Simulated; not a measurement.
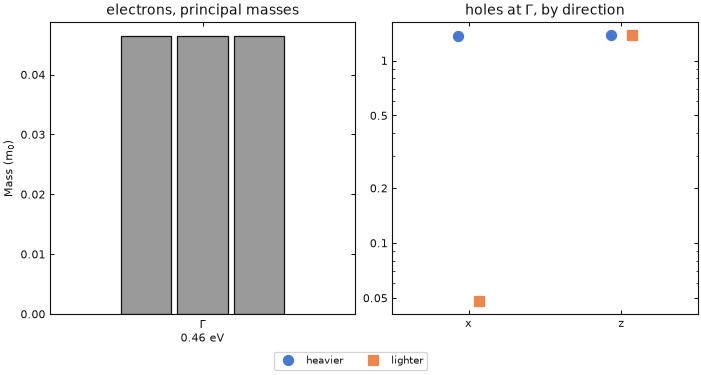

Effective masses at the band extrema of wurtzite CdSe, space group P6_3mc (No. 186), 4 atoms in the cell, in a cell relaxed beforehand (a = 4.247 Å, c = 6.942 Å (hexagonal axes)), in units of the free-electron mass, from finite differences of the levels. Left, the three principal masses of each conduction valley, with its energy above the valence top; right, the masses of the bands that meet at the valence top.

Computed with an electronic-structure code: LDA, all-electron LAPW, no spin polarisation, no spin-orbit coupling, 6×6×4 k mesh, fixed occupations.

What are the masses of the lowest valley?

Answer. It lies at Γ, 0.46 eV above the valence top, and is isotropic with m* = 0.0464.

How do the hole masses depend on direction?

Answer. Along x (in the plane) 1.36 and 0.0482; along z (along c) 1.37 and 1.37.

Not shown: a further valence band at Γ, 0.067 eV under the top. Spin-orbit coupling would mix bands so close.

Spin-orbit coupling is left out, which matters for Se. LDA, GGA and most meta-GGA functionals understate gaps. Without spin-orbit coupling the bands that meet at the top aren't the heavy and light holes of experiment. An understated gap makes light masses too light.

Timing: a run of the calculation behind this (4 atoms in its input) needed 27 s (wall time) on one thread of Intel Xeon 6975P-C (Granite Rapids), with a peak memory of 0.46 GiB. Launch command: `dft run input.yaml --threads 1 --pin off --max-ram 3072MiB --backend cpu --events-out ev --progress --plain --runs-dir out`. The host was shared with other jobs. The program was a development build.
